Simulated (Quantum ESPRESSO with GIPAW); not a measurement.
# Solid-state NMR of NaHCO2 by GIPAW, part 2 of 2

Aim: the magnetic shielding of every site in NaHCO2.

Quantum ESPRESSO with GIPAW; PBEsol.

So far. Step 2 (The SCF step): It converged in 31 cycles to an estimated accuracy of 2e-11 Ry, on 17 irreducible k-points.

### 3. GIPAW: job nmr

Level of this step: DFT, PBEsol, plane-wave PAW (pslibrary 1.0.0 recipes), scalar-relativistic, GIPAW shieldings (Quantum ESPRESSO with GIPAW).

A uniform field breaks periodicity, so gipaw.x applies it as a wave of small q and takes the limit. It solves for the first-order states, builds the induced current and gets the field at each nucleus by Biot–Savart; the PAW spheres add what the smooth waves miss near the nuclei. pawproj makes the reconstruction use the PAW data sets' own projectors.

File nmr.in:

```
&inputgipaw
  job = 'nmr'
  prefix = 'x'
  tmp_dir = './tmp/'
  restart_mode = 'from_scratch'
  verbosity = 'low'
  q_gipaw = 0.01
  spline_ps = .true.
  conv_threshold = 1.0d-11
  use_nmr_macroscopic_shape = .false.
  pawproj(1) = .true.
  pawproj(2) = .true.
  pawproj(3) = .true.
  pawproj(4) = .true.
/
```

Launch:

```
mpirun -np 4 gipaw.x -in nmr.in > nmr.out
```

The program printed:

```text
[banner, memory and clock lines left out]
[a note of our patched build left out]

     Parallelizing q-star over 1 images

     IMPORTANT: XC functional enforced from input :
     Exchange-correlation= PBESOL
                           (   1   4  10   8   0   0   0)
     Any further DFT definition will be discarded
     Please, verify this is what you really want

[...]
projs nearly linearly dependent: l=0  n1,n2= 1, 2  s=  0.99970544
[...]
alpha_pv=     97.0097 eV

     spline_ps is .false., expect some extrapolation errors

     q-space interpolation up to    90.00 Rydberg

     GIPAW job: nmr
     NMR macroscopic correction: no
[...]
Computing the magnetic susceptibility     isolve=0    ethr=  0.1000E-10
     Starting from scratch
     k-point #    1 of    17      pool #  1    cpu time:       0.9
[...]
End of magnetic susceptibility calculation

     f-sum rule (1st term):
           -44.6238         -0.0000         -0.0045
             0.0000        -44.5464         -0.0000
            -0.0044          0.0000        -44.6395

     f-sum rule (2nd term):
            -1.4565         -0.0000          0.0044
            -0.0000         -1.5340          0.0000
             0.0043         -0.0000         -1.4407

     f-sum rule (should be   -46.0761):
           -46.0802         -0.0000         -0.0000
             0.0000        -46.0805         -0.0000
            -0.0000          0.0000        -46.0802

[... susceptibilities left out ...]
     Contributions to the NMR chemical shifts: -------------------------------

     Macroscopic shape contribution in ppm:                    0.00
             0.0000          0.0000          0.0000
             0.0000          0.0000          0.0000
             0.0000          0.0000          0.0000

     Core contribution in ppm:

     Atom  1  Na  pos: (  0.526652 -0.531061  0.299035)  core sigma:         376.66
     Atom  2  Na  pos: (  0.231973  0.531061  0.897105)  core sigma:         376.66
     Atom  3  O   pos: (  0.298973  0.463928  0.377353)  core sigma:         270.50
     Atom  4  O   pos: (  0.754332  0.463928  0.220718)  core sigma:         270.50
     Atom  5  O   pos: (  0.004293 -0.463928  0.975423)  core sigma:         270.50
     Atom  6  O   pos: (  0.459653 -0.463928  0.818788)  core sigma:         270.50
     Atom  7  C   pos: (  0.526652  0.339747  0.299035)  core sigma:         199.99
     Atom  8  C   pos: (  0.231973 -0.339747  0.897105)  core sigma:         199.99
     Atom  9  H   pos: (  0.526652  0.100649  0.299035)  core sigma:           0.00
     Atom 10  H   pos: (  0.231973 -0.100649  0.897105)  core sigma:           0.00

     Bare contribution in ppm:

     Atom  1  Na  pos: (  0.526652 -0.531061  0.299035)  bare sigma:         128.27
[...]
Atom  2  Na  pos: (  0.231973  0.531061  0.897105)  bare sigma:         128.27
[...]
Atom  3  O   pos: (  0.298973  0.463928  0.377353)  bare sigma:         -12.83
[...]
Atom  4  O   pos: (  0.754332  0.463928  0.220718)  bare sigma:         -12.83
[...]
Atom  5  O   pos: (  0.004293 -0.463928  0.975423)  bare sigma:         -12.83
[...]
Atom  6  O   pos: (  0.459653 -0.463928  0.818788)  bare sigma:         -12.83
[...]
Atom  7  C   pos: (  0.526652  0.339747  0.299035)  bare sigma:         -86.33
[...]
Atom  8  C   pos: (  0.231973 -0.339747  0.897105)  bare sigma:         -86.33
[...]
Atom  9  H   pos: (  0.526652  0.100649  0.299035)  bare sigma:          14.62
[...]
Atom 10  H   pos: (  0.231973 -0.100649  0.897105)  bare sigma:          14.62
[...]
Diamagnetic contribution in ppm:

     Atom  1  Na  pos: (  0.526652 -0.531061  0.299035)  dia sigma:         108.15
[...]
Atom  2  Na  pos: (  0.231973  0.531061  0.897105)  dia sigma:         108.15
[...]
Atom  3  O   pos: (  0.298973  0.463928  0.377353)  dia sigma:          17.56
[...]
Atom  4  O   pos: (  0.754332  0.463928  0.220718)  dia sigma:          17.56
[...]
Atom  5  O   pos: (  0.004293 -0.463928  0.975423)  dia sigma:          17.56
[...]
Atom  6  O   pos: (  0.459653 -0.463928  0.818788)  dia sigma:          17.56
[...]
Atom  7  C   pos: (  0.526652  0.339747  0.299035)  dia sigma:           4.46
[...]
Atom  8  C   pos: (  0.231973 -0.339747  0.897105)  dia sigma:           4.46
[...]
Atom  9  H   pos: (  0.526652  0.100649  0.299035)  dia sigma:           1.09
[...]
Atom 10  H   pos: (  0.231973 -0.100649  0.897105)  dia sigma:           1.09
[...]
Paramagnetic contribution in ppm:

     Atom  1  Na  pos: (  0.526652 -0.531061  0.299035)  para sigma:         597.98
[...]
Atom  2  Na  pos: (  0.231973  0.531061  0.897105)  para sigma:         597.98
[...]
Atom  3  O   pos: (  0.298973  0.463928  0.377353)  para sigma:         -89.89
[...]
Atom  4  O   pos: (  0.754332  0.463928  0.220718)  para sigma:         -89.89
[...]
Atom  5  O   pos: (  0.004293 -0.463928  0.975423)  para sigma:         -89.89
[...]
Atom  6  O   pos: (  0.459653 -0.463928  0.818788)  para sigma:         -89.89
[...]
Atom  7  C   pos: (  0.526652  0.339747  0.299035)  para sigma:        -100.13
[...]
Atom  8  C   pos: (  0.231973 -0.339747  0.897105)  para sigma:        -100.13
[...]
Atom  9  H   pos: (  0.526652  0.100649  0.299035)  para sigma:           0.00
[...]
Atom 10  H   pos: (  0.231973 -0.100649  0.897105)  para sigma:           0.00
[...]
Paramagnetic US occ-occ contribution in ppm:

     Atom  1  Na  pos: (  0.526652 -0.531061  0.299035)  para_oo sigma:          -1.95
[...]
Atom  2  Na  pos: (  0.231973  0.531061  0.897105)  para_oo sigma:          -1.95
[...]
Atom  3  O   pos: (  0.298973  0.463928  0.377353)  para_oo sigma:          -1.84
[...]
Atom  4  O   pos: (  0.754332  0.463928  0.220718)  para_oo sigma:          -1.84
[...]
Atom  5  O   pos: (  0.004293 -0.463928  0.975423)  para_oo sigma:          -1.84
[...]
Atom  6  O   pos: (  0.459653 -0.463928  0.818788)  para_oo sigma:          -1.84
[...]
Atom  7  C   pos: (  0.526652  0.339747  0.299035)  para_oo sigma:          -0.50
[...]
Atom  8  C   pos: (  0.231973 -0.339747  0.897105)  para_oo sigma:          -0.50
[...]
Atom  9  H   pos: (  0.526652  0.100649  0.299035)  para_oo sigma:           0.00
[...]
Atom 10  H   pos: (  0.231973 -0.100649  0.897105)  para_oo sigma:           0.00
[...]
Paramagnetic US L_R Q_R contribution in ppm:

     Atom  1  Na  pos: (  0.526652 -0.531061  0.299035)  para_lq sigma:        -659.58
[...]
Atom  2  Na  pos: (  0.231973  0.531061  0.897105)  para_lq sigma:        -659.58
[...]
Atom  3  O   pos: (  0.298973  0.463928  0.377353)  para_lq sigma:        -219.99
[...]
Atom  4  O   pos: (  0.754332  0.463928  0.220718)  para_lq sigma:        -219.99
[...]
Atom  5  O   pos: (  0.004293 -0.463928  0.975423)  para_lq sigma:        -219.99
[...]
Atom  6  O   pos: (  0.459653 -0.463928  0.818788)  para_lq sigma:        -219.99
[...]
Atom  7  C   pos: (  0.526652  0.339747  0.299035)  para_lq sigma:         -31.61
[...]
Atom  8  C   pos: (  0.231973 -0.339747  0.897105)  para_lq sigma:         -31.61
[...]
Atom  9  H   pos: (  0.526652  0.100649  0.299035)  para_lq sigma:           0.00
[...]
Atom 10  H   pos: (  0.231973 -0.100649  0.897105)  para_lq sigma:           0.00
[...]
Total NMR chemical shifts in ppm: ---------------------------------------
     (adopting the Simpson convention for anisotropy and asymmetry)-----------

     Atom  1  Na  pos: (  0.526652 -0.531061  0.299035)  Total sigma:         549.52
           553.5792         -0.0000         -4.8918
            -0.0000        556.6288          0.0000
            -3.9629          0.0000        538.3523

     Na      1    anisotropy:    -18.54    eta:    0.1501
[...]
Atom  2  Na  pos: (  0.231973  0.531061  0.897105)  Total sigma:         549.52
[... its tensor is left out ...]
     Atom  3  O   pos: (  0.298973  0.463928  0.377353)  Total sigma:         -36.49
          -162.1837        -95.4738        122.1084
           -68.2233       -106.8822         21.6016
           126.4050         33.9061        159.5904

     O       3    anisotropy:    357.72    eta:    0.8326
[...]
Atom  4  O   pos: (  0.754332  0.463928  0.220718)  Total sigma:         -36.49
[... its tensor is left out ...]
     Atom  5  O   pos: (  0.004293 -0.463928  0.975423)  Total sigma:         -36.49
[... its tensor is left out ...]
     Atom  6  O   pos: (  0.459653 -0.463928  0.818788)  Total sigma:         -36.49
[... its tensor is left out ...]
     Atom  7  C   pos: (  0.526652  0.339747  0.299035)  Total sigma:         -14.13
            -4.8471          0.0000         23.2029
             0.0000        -91.0299         -0.0000
            23.7984         -0.0000         53.4934

     C       7    anisotropy:   -115.35    eta:    0.9742
[...]
Atom  8  C   pos: (  0.231973 -0.339747  0.897105)  Total sigma:         -14.13
[... its tensor is left out ...]
     Atom  9  H   pos: (  0.526652  0.100649  0.299035)  Total sigma:          15.71
            16.6037          0.0000         -0.8150
             0.0000         19.5275          0.0000
            -0.8608         -0.0000         10.9972

     H       9    anisotropy:     -7.25    eta:    0.5794
[...]
Atom 10  H   pos: (  0.231973 -0.100649  0.897105)  Total sigma:          15.71
[... its tensor is left out ...]
```

Wall time 15 min (4 MPI ranks of Arm Neoverse V1, shared host); peak memory 0.5 GiB.

The f-sum rule is met to 0.0044 of 46.1 (0.010 %). Converged shieldings require that this miss be small, but a small miss does not prove them.

From the symmetric part of each tensor, with principal values σ11 ≤ σ22 ≤ σ33: σ_iso is their mean, the span is σ33 − σ11 and the skew 3(σ_iso − σ22)/span. (gipaw.x prints an anisotropy in another convention.)

| site | atom no. | atoms in cell | σ_iso (ppm) | span (ppm) | skew |
| --- | --- | --- | --- | --- | --- |
| Na | 1 | 2 | 549.5 | 19.5 | -0.81 |
| O | 3 | 4 | -36.5 | 457.0 | 0.13 |
| C | 7 | 2 | -14.1 | 152.8 | -0.02 |
| H | 9 | 2 | 15.71 | 8.65 | -0.35 |

The macroscopic shape term is switched off. For a spherical sample the valence susceptibility of this run would add about 5 ppm to every site, a rough estimate, since the susceptibility converges slowly and lacks part of the PAW terms. Differences within the crystal don't depend on it, but shieldings of different compounds can't be compared to better than a few ppm without it.

In this run the largest span is that of O (site symmetry 1), with principal values -255.0, -56.5 and 202.0 ppm. On H the most shielded direction lies along its short bond to C.

How the isotropic values are made up (ppm). The core part is that of the free atom's core; bare is the current of the smooth valence states; the last two are what the PAW spheres add to the diamagnetic and the paramagnetic current:

| site | core | bare | reconstruction, dia | reconstruction, para |
| --- | --- | --- | --- | --- |
| Na | 376.7 | 128.3 | 108.2 | -63.6 |
| O | 270.5 | -12.8 | 17.6 | -311.7 |
| C | 200.0 | -86.3 | 4.5 | -132.2 |
| H | 0.0 | 14.6 | 1.1 | 0.0 |

23Na and 17O also have a quadrupolar coupling here. It is not given: on PAW files the efg job of this gipaw.x leaves out the augmentation charge of neighbouring atoms and can miss by tens of per cent.

### 4. NMR parameters by site

Spectra are read against a reference compound, and shifts rise as shieldings fall. A slope other than one corrects for the functional's tendency to overstate or understate differences of shielding. For ¹H and ⁷Li, with little paramagnetic shielding, slope and scatter come mostly from geometry, vibration and the shape term.

Shifts follow from reference lines fitted to measured solids with this functional and these files. 13C: δ = (162.2 − σ), zero at TMS, fitted to 5 measured values, from C, Li2CO3, MgCO3, Na2CO3 and SiC, with a scatter of 0.85 ppm r.m.s., on σ without the shape term; 1H: δ = (29.71 − σ) / 1.204, zero at TMS, fitted to 11 measured values, from Ca(BH4)2, Ca(OH)2, CsH2PO4, LiBH4, LiH, MgH2, NaH, NaOH and NH4H2PO4, with a scatter of 0.61 ppm r.m.s., with σ taken with the shape term of a sphere (5.3 ppm here). Kinds of site that fitted badly were split off after the misses were seen, so the scatter is that of the points kept.

Covalently bonded atoms count as neighbours within 1.18 times the sum of their radii. Otherwise a cation's neighbours lie within 1.2 times its shortest bond (1.3 for large cations, each anion's radius taken off where they differ), and an anion's are the cations that count it.

| site | atom no. | atoms in cell | surroundings | bonds (Å) | δ_iso (ppm) |
| --- | --- | --- | --- | --- | --- |
| Na | 1 | 2 | NaO6 | 2.43 to 2.52 | - |
| O | 3 | 4 | bound to CNa3 | 1.27 to 2.52 | - |
| C | 7 | 2 | CO2H | 1.12 to 1.27 | 176.4 |
| H | 9 | 2 | bound to C | 1.118 | 7.20 |

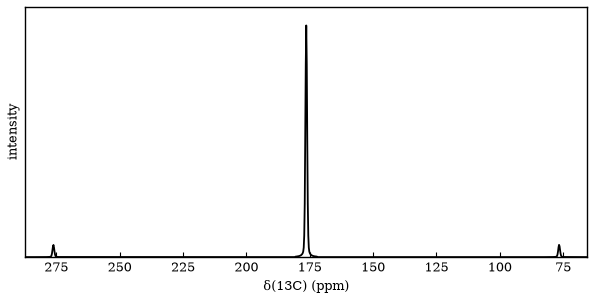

Simulated spectrum: 13C MAS at 12.5 kHz, 11.7 T (125.3 MHz), lines broadened by 0.8 ppm; rigid lattice, with dipolar and J couplings left out. Lines over 1.5 % of the strongest (ppm: area): 276.1: 0.05, 176.4: 1.00, 76.6: 0.05. Spinning sidebands lie 99.8 ppm apart.

Simulated spectrum, 1H MAS at 60 kHz, 23.5 T (1000.6 MHz), lines broadened by 0.5 ppm; rigid lattice, with dipolar and J couplings left out: a single narrow line at 7.20 ppm.

### 5. What the settings change

Each row names what was changed: another mesh tests the sampling of the zone.

Changes of σ_iso (ppm) against the run above (PBEsol, cutoffs 75 and 450 Ry, mesh 4×4×3, 69 min). Times are CPU times of pw.x and gipaw.x together, on 4 MPI ranks of Arm Neoverse V1, shared host; on a shared host they are rough.

| run | CPU time | f-sum miss | Na | O | C | H |
| --- | --- | --- | --- | --- | --- | --- |
| mesh 3×3×2 (coarse on purpose) | 31 min | 0.0068 | -0.1 | +0.1 | +0.1 | -0.01 |

### 6. What came out

| Property | Result |
| --- | --- |
| 13C shift | 176.4 ppm |
| 1H shift | 7.20 ppm |
| 23Na shielding without shape term | 549.5 ppm |
| 17O shielding without shape term | -36.5 ppm |

What this shows: 13C has one site (CO2H), with isotropic shift 176.4 ppm. 1H has one site (bound to C), with isotropic shift 7.20 ppm. A finer mesh and a higher cutoff were not carried through on these files. The cheaper run with mesh 3×3×2 takes about 45 % of the time and is off by 0.10 ppm on C, and by 0.13 ppm at most. Hydrogen's values are less sure: spans of ¹H carry errors of some ppm on PAW files, the bulk susceptibility matters on its narrow scale, and it is treated as a fixed classical nucleus at 0 K. This build of gipaw.x prints that it is not audited and that its numbers are no references by themselves. It also reports spline_ps as false although the input sets it; why was not traced. pw.x warned of eigenvalues not converged in some cycles of 1 ground-state run, which then met the threshold.

[Banner, clock, file and message-heading lines were taken out of the pw.x and gipaw.x logs.]

[Logs are printed without paths, hosts, clocks, repeated set-up lines and the standing remarks that a program may print on its own settings, such as how far it seeks lower states.]

[Hosts, paths, dates, database ids (printed as entryN), source tags and the programs' standing remarks are cut or masked in the printed files.]

[Where no reference line passes its bar on scatter, no shift is given, so a measured shift of this compound may stand uncompared.]

[This study's Quantum ESPRESSO runs used a patched development version (8.0dev).]
